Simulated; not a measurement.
## The substitutional impurity I_O in SrO (Fm-3m) at charge 0

One charge state (0) of a substitutional impurity in SrO (Fm-3m), run in a cell of 54 host atoms with 1 O taken out and 1 I put in.

Program: an electronic-structure code. Level of theory: plane-wave PAW DFT, r2SCAN; relaxation and single points of a defect supercell. Results are calculated unless marked as measured.

## 1. The starting structure

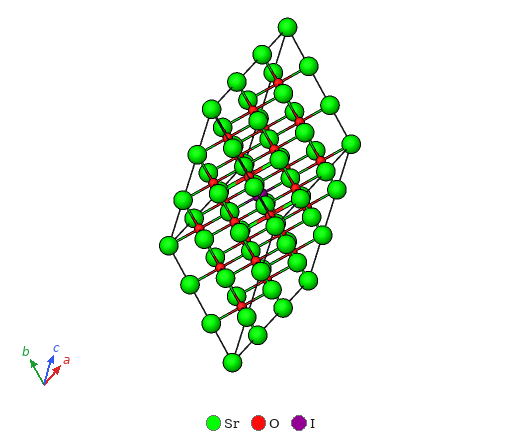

The starting structure, seen from a free direction (strontium green, oxygen red, iodine purple). Bonds to atoms that aren't drawn are left out. Some periodic images of atoms are drawn too.

The cell holds 54 atoms: 27 Sr, 26 O and 1 I. Cell: a = 10.947 Å, b = 10.947 Å, c = 10.947 Å, α = 60.0°, β = 60.0°, γ = 60.0°. It derives from SrO (space group Fm-3m). Nearest the centre at fractional (0.667, 0.667, 0.333): I52 at 0.00 Å, Sr27 at 2.58 Å, Sr33 at 2.58 Å, Sr31 at 2.58 Å, Sr43 at 2.58 Å, Sr45 at 2.58 Å, Sr49 at 2.58 Å, O46 at 3.65 Å.

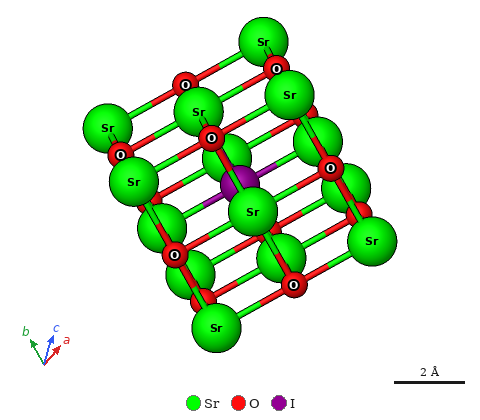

The atoms within 5 Å of the centre.

Known beforehand: the electronic dielectric constant, 3.86, and the static one, 21.43, computed on the host (DFPT, PBEsol, on the r2SCAN cell), and a cell off the functional's own equilibrium shifts the ionic part.

The cell's shortest repeat is 10.9 Å.

The run is spin-polarised, with the moment locked to 1 μB.

## 2. Relaxation, r2SCAN

Each atom starts 0.05 Å or so off its site in a random direction: a symmetric start keeps its symmetry, and would miss off-centre moves and Jahn–Teller distortions. Forces are taken at one point at (¼, ¼, ¼). The electron count is odd, so at least one spin is unpaired; this run locks the moment at 1 μB.

Input file q0_M1.relax/input.yaml:

```yaml
crystal:
  lattice:
    - [0.0, 7.74040792, 7.74040792]
    - [7.74040792, 0.0, 7.74040792]
    - [7.74040792, 7.74040792, 0.0]
  atoms:
    - { symbol: Sr, position: [0.16666667, 0.16666667, 0.16666667] }
    - { symbol: O, position: [0.0, 0.0, 0.0] }
    - { symbol: Sr, position: [0.16666667, 0.16666667, 0.5] }
    - { symbol: O, position: [0.0, 0.0, 0.33333333] }
    - { symbol: Sr, position: [0.16666667, 0.16666667, 0.83333333] }
    - { symbol: O, position: [0.0, 0.0, 0.66666667] }
    - { symbol: Sr, position: [0.16666667, 0.5, 0.16666667] }
    - { symbol: O, position: [0.0, 0.33333333, 0.0] }
    - { symbol: Sr, position: [0.16666667, 0.5, 0.5] }
    - { symbol: O, position: [0.0, 0.33333333, 0.33333333] }
    - { symbol: Sr, position: [0.16666667, 0.5, 0.83333333] }
    - { symbol: O, position: [0.0, 0.33333333, 0.66666667] }
    - { symbol: Sr, position: [0.16666667, 0.83333333, 0.16666667] }
    - { symbol: O, position: [0.0, 0.66666667, 0.0] }
    - { symbol: Sr, position: [0.16666667, 0.83333333, 0.5] }
    - { symbol: O, position: [0.0, 0.66666667, 0.33333333] }
    - { symbol: Sr, position: [0.16666667, 0.83333333, 0.83333333] }
    - { symbol: O, position: [0.0, 0.66666667, 0.66666667] }
    - { symbol: Sr, position: [0.5, 0.16666667, 0.16666667] }
    - { symbol: O, position: [0.33333333, 0.0, 0.0] }
    - { symbol: Sr, position: [0.5, 0.16666667, 0.5] }
    - { symbol: O, position: [0.33333333, 0.0, 0.33333333] }
    - { symbol: Sr, position: [0.5, 0.16666667, 0.83333333] }
    - { symbol: O, position: [0.33333333, 0.0, 0.66666667] }
    - { symbol: Sr, position: [0.5, 0.5, 0.16666667] }
    - { symbol: O, position: [0.33333333, 0.33333333, 0.0] }
    - { symbol: Sr, position: [0.5, 0.5, 0.5] }
    - { symbol: O, position: [0.33333333, 0.33333333, 0.33333333] }
    - { symbol: Sr, position: [0.5, 0.5, 0.83333333] }
    - { symbol: O, position: [0.33333333, 0.33333333, 0.66666667] }
    - { symbol: Sr, position: [0.5, 0.83333333, 0.16666667] }
    - { symbol: O, position: [0.33333333, 0.66666667, 0.0] }
    - { symbol: Sr, position: [0.5, 0.83333333, 0.5] }
    - { symbol: O, position: [0.33333333, 0.66666667, 0.33333333] }
    - { symbol: Sr, position: [0.5, 0.83333333, 0.83333333] }
    - { symbol: O, position: [0.33333333, 0.66666667, 0.66666667] }
    - { symbol: Sr, position: [0.83333333, 0.16666667, 0.16666667] }
    - { symbol: O, position: [0.66666667, 0.0, 0.0] }
    - { symbol: Sr, position: [0.83333333, 0.16666667, 0.5] }
    - { symbol: O, position: [0.66666667, 0.0, 0.33333333] }
    - { symbol: Sr, position: [0.83333333, 0.16666667, 0.83333333] }
    - { symbol: O, position: [0.66666667, 0.0, 0.66666667] }
    - { symbol: Sr, position: [0.83333333, 0.5, 0.16666667] }
    - { symbol: O, position: [0.66666667, 0.33333333, 0.0] }
    - { symbol: Sr, position: [0.83333333, 0.5, 0.5] }
    - { symbol: O, position: [0.66666667, 0.33333333, 0.33333333] }
    - { symbol: Sr, position: [0.83333333, 0.5, 0.83333333] }
    - { symbol: O, position: [0.66666667, 0.33333333, 0.66666667] }
    - { symbol: Sr, position: [0.83333333, 0.83333333, 0.16666667] }
    - { symbol: O, position: [0.66666667, 0.66666667, 0.0] }
    - { symbol: Sr, position: [0.83333333, 0.83333333, 0.5] }
    - { symbol: I, position: [0.66666667, 0.66666667, 0.33333333] }
    - { symbol: Sr, position: [0.83333333, 0.83333333, 0.83333333] }
    - { symbol: O, position: [0.66666667, 0.66666667, 0.66666667] }
  host:
    repeats: [3, 3, 3]
    atoms:
      - { symbol: Sr, position: [0.5, 0.5, 0.5] }
      - { symbol: O, position: [0.0, 0.0, 0.0] }
basis:
  ecutwfc: 500
  xc_grid: 2
hamiltonian:
  xc: r2scan
  pseudopotentials: { kind: paw, paw: { folder: soft_1 } }
kpoints:
  mp_grid: { grid: [1, 1, 1], shift: [0.25, 0.25, 0.25] }
magnetization:
  spin_polarized: true
  initial_magnetization: 1
  spin_locking: { lock_magnetization: hard }
scf:
  occupations: { method: fixed }
  max_iter: 100
output:
  forces: true
  charged_corrections:
    epsilon: 3.86
    static_epsilon: 21.43
    defect_position: [0.666667, 0.666667, 0.333333]
relax:
  f_tol: 0.02
  max_steps: 80
  random_displacement: { amplitude: 0.05, seed: 5675 }
checkpoint:
  write: "../q0_M1.relax.run"
  compress: false
  write_wavefunctions: true
  write_every: 100000
```

Launch:

```sh
dft run input.yaml --threads 4 --pin off --max-ram 15073MiB --backend cpu --events-out ev --progress --plain --runs-dir out
```

Numbers of over 12 decimals in the logs are rounded to 6 here.

The program printed:

```text
[... repeated set-up lines and file paths are left out, and long positions are rounded to six places ...]
Warning: This run holds its total moment fixed (magnetization.spin_locking.lock_magnetization: hard) and mixes its density by anderson or broyden (scf.mixing.algorithm, typed or taken by auto). [...]
Engine: dft, x86_64-unknown-linux-gnu
Pseudopotentials: kind: paw
Pseudopotential: Sr, paw, valence charge 10, recommended cutoff 500 eV (meta_gga), soft_1/Sr.paw
Pseudopotential: O, paw, valence charge 6, recommended cutoff 500 eV (meta_gga), soft_1/O.paw
Pseudopotential: I, paw, valence charge 17, recommended cutoff 500 eV (meta_gga), soft_1/I.paw
Functional definition: r2SCAN
  parameter k0 = 0.174
  parameter k1 = 0.065
  parameter a1 = 4.9479
  exchange = r2scan_x(k0 = k0, k1 = k1, a1 = a1)
  correlation = r2scan_c
Crystal: 54 atoms, lattice volume = 927.516 Å³
Basis set: ecut = 500 eV, 23505 PW (Γ), exchange–correlation on 160×160×160 points (8 copies of the dense FFT grid, shifted against one another)
Bands: 276, of which v1, the nominal top of the filled ones, is band 222 counted from 1 (221 counted from 0)
Symmetry: 1 space group operations
k-points: 1
Non-local potential: Sr, projectors of the file, l = 0: 3, l = 1: 2, l = 2: 2
Non-local potential: O, projectors of the file, l = 0: 2, l = 1: 2, l = 2: 1
Non-local potential: I, projectors of the file, l = 0: 2, l = 1: 2, l = 2: 2, l = 3: 1
PAW form: soft (Blöchl's): semilocal exchange-correlation on the pseudo side does not see the compensation charge
PAW frozen core: Sr, regenerated for the run's functional (the file was generated under x = pbe(κ = 0.804, μ = 0.219515), c = pbe(β = 0.066725))
PAW frozen core: O, regenerated for the run's functional (the file was generated under x = pbe(κ = 0.804, μ = 0.219515), c = pbe(β = 0.066725))
PAW frozen core: I, regenerated for the run's functional (the file was generated under x = pbe(κ = 0.804, μ = 0.219515), c = pbe(β = 0.066725))
PAW one-centre angular grid: Sr, 302 points (default); XC on 160 Gauss nodes
PAW one-centre angular grid: O, 302 points (default); XC on 160 Gauss nodes
PAW one-centre angular grid: I, 590 points (default); XC on 160 Gauss nodes
Initial density: superposition of atomic densities (chi_scale 0.1, normalization cell, long waves kept (reshape's long-wave potential 0.03 eV rms))
Starting moments: Σ|m| = 1 μB on 54 of 54 sites
Initial wavefunctions: pseudopotential atomic-orbital guess
Functional: x = r2scan, c = r2scan; τ floored in thin density (d = 2e-4 eV/Å³)
SCF iter   1: F=—  HF=-118379.767158 eV  |F-HF|=—  |Δ(HF+E_count)|=         —  Δρ=3.79e-2 (↑3.79e-2 ↓3.73e-2)  dr2=4.25e1  dr2_τ=5.11e-1  dr2_m=1.64e-2  M=1.000 μB ∫|m|=1.015 μB  β_m=1.20  ethr=3.10e-3  ⟨swp⟩=11.0  Hψ=2774  notcnv=0  defer=104
preconditioner: auto → Resta (q_TF=auto, 2.412 Å⁻¹)  ε∞=3.2  [insulator: Δε(μ)=0.028 eV  Ē_g=15.941 eV  n_scr=228 (ndim 8)  ℏωp=23.7 eV  f_vac=0.000  ε∞_Penn≈3.2]
spin=Collinear: Resta preconditioning applied to the charge; magnetization (m = ρ↑ − ρ↓) channel mixes plain (no charge-response kernel on spin).
SCF iter   2: F=—  HF=-118377.096981 eV  |F-HF|=—  |Δ(HF+E_count)|=    2.67e0  Δρ=1.61e-2 (↑1.61e-2 ↓1.60e-2)  dr2=1.02e1  dr2_τ=1.70e-1  dr2_m=1.46e-3  M=1.000 μB ∫|m|=1.104 μB  β_m=1.20  ethr=3.10e-3  ⟨swp⟩=4.5  Hψ=1206  notcnv=0  defer=104  κ⁻¹=1.0e0(r=1)
SCF iter   3: F=—  HF=-118377.316068 eV  |F-HF|=—  |Δ(HF+E_count)|=   2.19e-1  Δρ=1.02e-2 (↑1.02e-2 ↓1.02e-2)  dr2=4.69e0  dr2_τ=3.47e-2  dr2_m=1.07e-4  M=1.000 μB ∫|m|=1.121 μB  β_m=1.20  ethr=2.30e-3  ⟨swp⟩=3.5  Hψ=630  notcnv=0  defer=105  κ⁻¹=3.9e-2(r=2)
SCF iter   4: F=—  HF=-118378.467138 eV  |F-HF|=—  |Δ(HF+E_count)|=    1.15e0  Δρ=3.55e-3 (↑3.53e-3 ↓3.55e-3)  dr2=5.12e-1  dr2_τ=4.81e-3  dr2_m=1.06e-4  M=1.000 μB ∫|m|=1.122 μB  β_m=1.20  ethr=1.06e-3  ⟨swp⟩=5.0  Hψ=1149  notcnv=0  defer=104  κ⁻¹=7.8e-3(r=3)
SCF iter   5: F=—  HF=-118378.561311 eV  |F-HF|=—  |Δ(HF+E_count)|=   9.42e-2  Δρ=2.06e-3 (↑2.06e-3 ↓2.05e-3)  dr2=1.24e-1  dr2_τ=1.63e-3  dr2_m=2.26e-5  M=1.000 μB ∫|m|=1.124 μB  β_m=1.20  ethr=1.16e-4  ⟨swp⟩=2.5  Hψ=734  notcnv=0  defer=105  κ⁻¹=1.1e-3(r=4)
SCF iter   6: F=—  HF=-118378.592093 eV  |F-HF|=—  |Δ(HF+E_count)|=   3.08e-2  Δρ=5.51e-4 (↑5.51e-4 ↓5.23e-4)  dr2=7.36e-3  dr2_τ=1.88e-4  dr2_m=3.92e-5  M=1.000 μB ∫|m|=1.120 μB  β_m=1.20  ethr=2.80e-5  ⟨swp⟩=6.0  Hψ=1079  notcnv=0  defer=105  κ⁻¹=9.3e-5(r=5)
SCF iter   7: F=—  HF=-118378.596758 eV  |F-HF|=—  |Δ(HF+E_count)|=   4.66e-3  Δρ=2.32e-4 (↑2.17e-4 ↓2.32e-4)  dr2=1.42e-3  dr2_τ=2.86e-5  dr2_m=6.56e-6  M=1.000 μB ∫|m|=1.121 μB  β_m=1.20  ethr=1.66e-6  ⟨swp⟩=3.5  Hψ=1143  notcnv=0  defer=105  κ⁻¹=3.3e-5(r=6)
SCF iter   8: F=—  HF=-118378.597267 eV  |F-HF|=—  |Δ(HF+E_count)|=   5.09e-4  Δρ=1.07e-4 (↑1.06e-4 ↓1.07e-4)  dr2=1.92e-4  dr2_τ=6.89e-6  dr2_m=2.10e-6  M=1.000 μB ∫|m|=1.121 μB  β_m=1.20  ethr=3.20e-7  ⟨swp⟩=2.5  Hψ=983  notcnv=0  defer=105  κ⁻¹=8.3e-6(r=7)
SCF iter   9: F=—  HF=-118378.597458 eV  |F-HF|=—  |Δ(HF+E_count)|=   1.92e-4  Δρ=5.39e-5 (↑5.39e-5 ↓5.08e-5)  dr2=4.94e-5  dr2_τ=1.47e-6  dr2_m=7.63e-7  M=1.000 μB ∫|m|=1.120 μB  β_m=1.20  ethr=4.34e-8  ⟨swp⟩=4.0  Hψ=987  notcnv=0  defer=105  κ⁻¹=7.7e-7(r=8)
[...]
relax step  11: F+E_penalty+E_count = -118384.98477924 eV  Δ(F+E_penalty+E_count) = -5.711e-4 eV  max|allowed force component| = 2.191e-2 eV/Å  Δτ_max = 0.0035 Å  (10 SCF iters, accepted)
relax step  12: F+E_penalty+E_count = -118384.97833463 eV  Δ(F+E_penalty+E_count) = +6.445e-3 eV  max|allowed force component| = 7.495e-2 eV/Å  Δτ_max = 0.0126 Å  (10 SCF iters, dr2 threshold 4.80e-7 eV, rejected (line search))
relax step  13: F+E_penalty+E_count = -118384.98534867 eV  Δ(F+E_penalty+E_count) = -5.694e-4 eV  max|allowed force component| = 1.906e-2 eV/Å  Δτ_max = 0.0018 Å  (11 SCF iters, accepted)
relax step  14: F+E_penalty+E_count = -118384.98445587 eV  Δ(F+E_penalty+E_count) = +8.928e-4 eV  max|allowed force component| = 3.567e-2 eV/Å  Δτ_max = 0.0087 Å  (10 SCF iters, rejected (line search))
[...]
relax step  15: F+E_penalty+E_count = -118384.98624651 eV  Δ(F+E_penalty+E_count) = -8.978e-4 eV  max|allowed force component| = 1.555e-2 eV/Å  Δτ_max = 0.0037 Å  (10 SCF iters, accepted)
NSCF: frozen V_eff on 1 k-points
the band table was solved once a step of the walk had ended and its energy, with any forces and stress, was formed, with the checks that follow a solve (2952 applications of the Hamiltonian). They found nothing against the state; [...]
iter 1 solved again at ethr=1.39e-12 eV; its pass at ethr=3.10e-3 eV (dr2=6.17e-9 eV) is discarded
SCF iter   1: F=—  HF=-118384.986247 eV  |F-HF|=—  |Δ(HF+E_count)|=         —  Δρ=5.52e-7 (↑5.14e-7 ↓5.52e-7)  dr2=6.04e-9  dr2_τ=1.37e-10  dr2_m=3.36e-10  M=1.000 μB ∫|m|=1.148 μB  β_m=1.20  ethr=1.39e-12  ⟨swp⟩=2.0  Hψ=1930  notcnv=0
SCF iter   2: F=-118384.986247 eV  HF=-118384.986247 eV  |F-HF|=1.73e-9  |Δ(HF+E_count)|=   1.69e-9  Δρ=3.97e-7 (↑3.97e-7 ↓3.58e-7)  dr2=4.13e-9  dr2_τ=5.94e-11  dr2_m=3.92e-11  M=1.000 μB ∫|m|=1.148 μB  ethr=1.36e-12  ⟨swp⟩=2.0  Hψ=1003  notcnv=0
SCF 16 converged in 2 iterations: F = -118384.986247 eV  dr2 = 4.13e-9
NSCF: frozen V_eff on 1 k-points
the band table was solved once a step of the walk had ended and its energy, with any forces and stress, was formed, with the checks that follow a solve (1951 applications of the Hamiltonian). They found nothing against the state; [...]
SCF converged after 2 iterations
Stability not checked: this state was not tested for a lower state beside it, because the mixer in use, unlike msr1, does not test its closes by its own steps (another_mixer; see scf.mixing.algorithm and scf.lower_state_search)
Magnetization: 1.0000 μB (222.0000 up, 221.0000 down)
Absolute magnetization: 1.1419 μB (∫|ρ↑−ρ↓|, with the PAW one-centre terms)
Spin contamination: 0.0004 ħ² per cell (⟨S²⟩ above its minimum at these occupations)
Per-site moments (μB) at R_I (Å): [(0.0093673, 1.053801), (-0.00119092, 0.963194), (0.00936953, 1.053891), [... 51 left out ...]
Free energy (F): -118384.986247 eV
Harris-Foulkes:  -118384.986247 eV  (|F-HF|=1.73e-9)
Internal energy: -118384.986247 eV  (E = F + TS)
E sigma→0 (E₀):  -118384.986247 eV
Fermi energy:    11.936476 (↑ 11.936476, ↓ 7.834997) eV
--- Per-component energies (eV) ---
  E_band       = -2122.500433
  E_kinetic    = 10972.646526
  E_local      = -25330.174157  (includes V_loc(G=0)·N_el)
  E_nonlocal   = 7742.153222
  E_hartree    = 7111.045530
  E_xc         = -6467.299092
  E_vxc        = -7474.688382  (∫ρ·V_xc dr)
  E_paw        = -82305.390437  (= ΣΔE_a)
  E_vpaw       = -2680.724132  (= ΣTr[D̂ρ^β])
  E_aug_tail   = 0.006303  (compensation charges beyond the density's cutoff)
  E_vtau       = 426.189033  (kinetic-family band-sum trace: ∫τ·v_τ [+ j·A + Jᵃ·Aᵃ] dr)
  E_ewald      = -30103.273785
  E_core_change = -4.700356  (= ΣΔE_core)
  E_smearing   = -0.000000  (= −TS)
  E_closure    = 0.000000  (closes the sum)
  Σ components = -118384.986247   (vs F -118384.986247, Δ=0.00e0)
--- Forces (eV/Å), atoms counted from 1 ---
  atom   1  Sr     0.00191902    -0.00654984     0.00414320
  atom   2  O      0.00228835    -0.00157860    -0.00162981
  [... 24 atoms left out ...]
  atom  27  Sr    -0.00504717    -0.00495172     0.01312810
  [... 3 atoms left out ...]
  atom  31  Sr     0.00501564    -0.01384735     0.00066202
  [... 1 atom left out ...]
  atom  33  Sr     0.00235866    -0.00511396     0.00428441
  [... 2 atoms left out ...]
  atom  36  O     -0.00093083     0.00606076    -0.00428271
  [... 6 atoms left out ...]
  atom  43  Sr    -0.00318279     0.00196791    -0.00489029
  [... 1 atom left out ...]
  atom  45  Sr    -0.00147486     0.01242354     0.00259331
  [... 2 atoms left out ...]
  atom  48  O      0.00541521    -0.00547118    -0.00360062
  atom  49  Sr     0.00639442     0.00332391    -0.01543662
  [... 2 atoms left out ...]
  atom  52  I      0.00085546     0.00035691     0.00046259
  [... 1 atom left out ...]
  atom  54  O     -0.00531531    -0.00165408    -0.00587556
  max |Σ_I F_I| component: 6.57e-3 eV/Å
--- Band table (eV) ---
  k-point 0 ↑: bands = ["-37.3720", "-37.3717", "-37.3484", "-37.3450", [... 268 left out ...] "15.8539", "15.9507", "16.1142", "16.1983"]
  k-point 0 ↓: bands = ["-37.3725", "-37.3723", "-37.3487", "-37.3441", [... 268 left out ...] "15.8867", "15.9767", "16.1602", "16.2273"]
--- Relaxed structure (15 steps of the walk, 12 accepted, 0 SCFs on fresh bases) ---
  F+E_penalty+E_count = -118384.98624651 eV   max|allowed force component| = 1.555e-2 eV/Å
  atoms:
    - { symbol: Sr, position: [0.166763, 0.165978, 0.168316] }
    - { symbol: O, position: [0.004287, 0.006234, -0.005271] }
    [... 24 atoms left out ...]
    - { symbol: Sr, position: [0.479419, 0.478300, 0.521826] }
    [... 3 atoms left out ...]
    - { symbol: Sr, position: [0.478272, 0.854657, 0.146402] }
    [... 1 atom left out ...]
    - { symbol: Sr, position: [0.478425, 0.854946, 0.520647] }
    [... 2 atoms left out ...]
    - { symbol: O, position: [0.330866, 0.667030, 0.668870] }
    [... 6 atoms left out ...]
    - { symbol: Sr, position: [0.854585, 0.479947, 0.144961] }
    [... 1 atom left out ...]
    - { symbol: Sr, position: [0.853323, 0.478772, 0.521818] }
    [... 2 atoms left out ...]
    - { symbol: O, position: [0.666814, 0.331933, 0.668065] }
    - { symbol: Sr, position: [0.855033, 0.853832, 0.145022] }
    [... 2 atoms left out ...]
    - { symbol: I, position: [0.666455, 0.666836, 0.333430] }
    [... 1 atom left out ...]
    - { symbol: O, position: [0.666491, 0.667678, 0.668094] }
```

Run time: 5.1 min. Hardware: 4 threads of Intel Xeon 6975P-C (Granite Rapids), shared host; peak memory 4 GiB; 20 min of CPU time.

The steps of the relaxation:

| step | energy less that of the first step (eV) | largest force component (eV/Å) |
| --- | --- | --- |
| 1 | 0.0000 | 8.0529 |
| 2 | -4.7922 | 2.7809 |
| 3 | -6.2869 | 0.4823 |
| 4 | -6.3805 | 0.1172 |
| 5 | -6.3853 | 0.0293 |
| 6 | -6.3860 | 0.0098 |
| 7 | -6.3862 | 0.0069 |
| 8 | -6.3863 | 0.0076 |
| 9 | -6.3858 | 0.0451 |
| 10 | -6.3867 | 0.0133 |
| 11 | -6.3873 | 0.0219 |
| 12 | -6.3808 | 0.0750 |
| 13 | -6.3879 | 0.0191 |
| 14 | -6.3870 | 0.0357 |
| 15 | -6.3887 | 0.0156 |

Relaxation steps 9, 12, 14 were tried and not accepted.

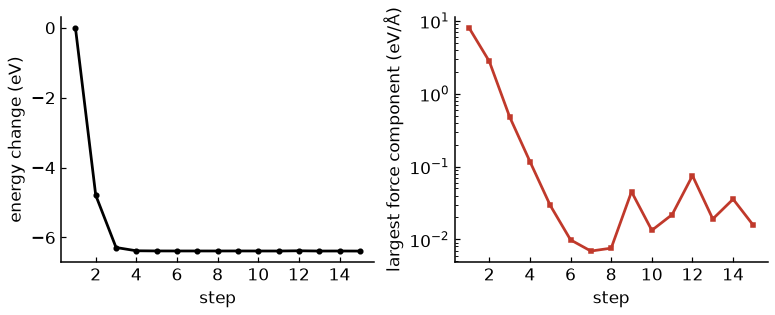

Energy and largest force along the relaxation.

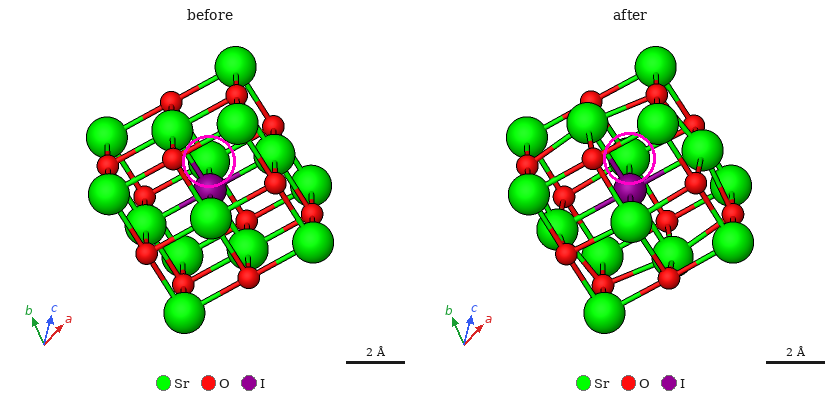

Before and after: the atoms that start within 5 Å of the centre. Sr49, which moves most, is ringed if it is among them.

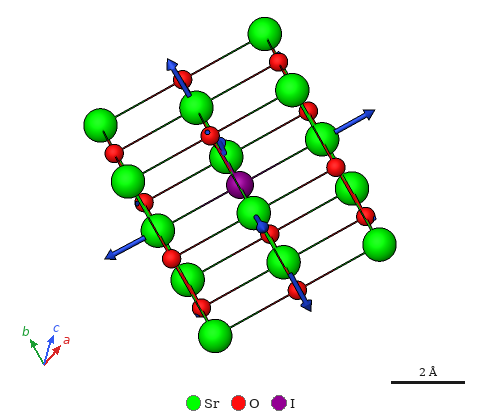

Displacements in the relaxation from the typed sites near the centre, exaggerated; the longest in the cell stands for 0.33 Å.

The atoms that moved most (Å, from the sites as typed, ahead of the random displacement):

| atom | dx | dy | dz | length |
| --- | --- | --- | --- | --- |
| Sr49 | -0.011 | 0.001 | 0.327 | 0.327 |
| Sr27 | -0.001 | 0.010 | -0.327 | 0.327 |
| Sr33 | 0.325 | -0.007 | 0.001 | 0.325 |
| Sr43 | -0.325 | -0.003 | 0.010 | 0.325 |
| Sr31 | 0.006 | -0.324 | -0.002 | 0.325 |
| Sr45 | 0.003 | 0.324 | -0.009 | 0.324 |
| O2 | 0.006 | -0.007 | 0.082 | 0.083 |
| O30 | 0.008 | -0.006 | -0.082 | 0.082 |

The largest force component ends at 0.0156 eV/Å, within the tolerance of 0.02 eV/Å. The energy fell by 6.39 eV, counted from the randomly displaced start.

Neighbours of I52 at the end:

| atom | distance (Å) |
| --- | --- |
| Sr31 | 2.904 |
| Sr45 | 2.905 |
| Sr33 | 2.905 |
| Sr43 | 2.905 |
| Sr27 | 2.907 |
| Sr49 | 2.907 |
| O22 | 3.664 |
| O14 | 3.664 |
| O48 | 3.665 |
| O40 | 3.665 |
| O46 | 3.665 |
| O34 | 3.665 |
| O16 | 3.666 |
| O50 | 3.668 |
| O54 | 3.668 |
| O10 | 3.672 |

[end of part 1 of 2]

[Logs are printed without paths, hosts, clocks, repeated set-up lines and the standing remarks that a program may print on its own settings, such as how far it seeks lower states.]

[Hosts, paths, dates, database ids (printed as entryN), source tags and the programs' standing remarks are cut or masked in the printed files.]

[A defect's name tells the site on which it was built; relaxed atoms can leave that site.]

[For some hosts the program warned that the k-mesh of the response run may be too coarse for force constants and the static dielectric constant; such warnings are not shown here.]
